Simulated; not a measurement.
# How λ of Ba changes with the meshes

Barium (Ba) in the cubic space group Im3̄m, a = 5.013 Å. Computed with PBE. λ is the coupling constant of electrons and phonons, and the mesh of the coupling is the one on which the scattering of electrons was summed.

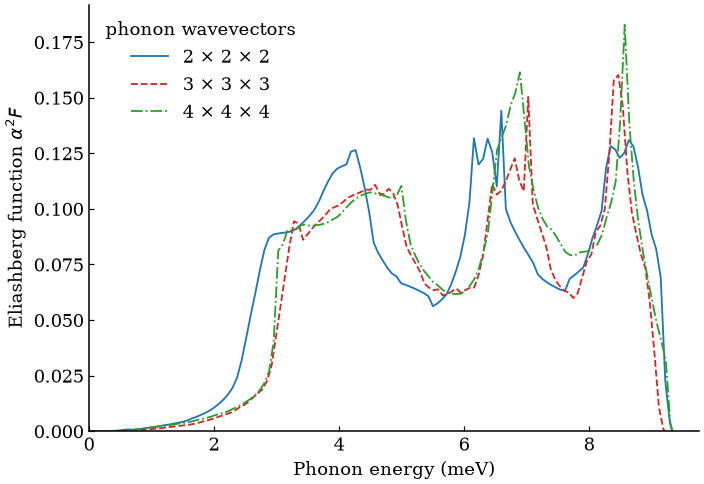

```
phonon wavevectors      k-points  mesh of the coupling      λ  resistivity at 300 K (μΩ cm)
         2 × 2 × 2     6 × 6 × 6          12 × 12 × 12  0.249                          32.9
         3 × 3 × 3     9 × 9 × 9          12 × 12 × 12  0.215                          29.1
         4 × 4 × 4  16 × 16 × 16          28 × 28 × 28  0.230                          29.4
```

From the coarsest to the finest set of meshes λ goes from 0.249 to 0.230; the last step changes it by 6.9 %. The table tells which of the meshes change from run to run. How far the last value still is from that of endlessly fine meshes can't be read off these runs.

Run times and hardware (DFPT phonons and electron-phonon coupling, PBE, Ba, 1 atom, cutoff 420 eV), all on 1 × NVIDIA GB200 (shared by up to 2 runs) with 16 threads of Arm Neoverse V2, shared host:

| k-mesh | q-mesh | dense mesh | wall time |
| --- | --- | --- | --- |
| 6×6×6 | 2×2×2 | 12×12×12 | 11 s |
| 9×9×9 | 3×3×3 | 12×12×12 | 16 s |
| 16×16×16 | 4×4×4 | 28×28×28 | 66 s |
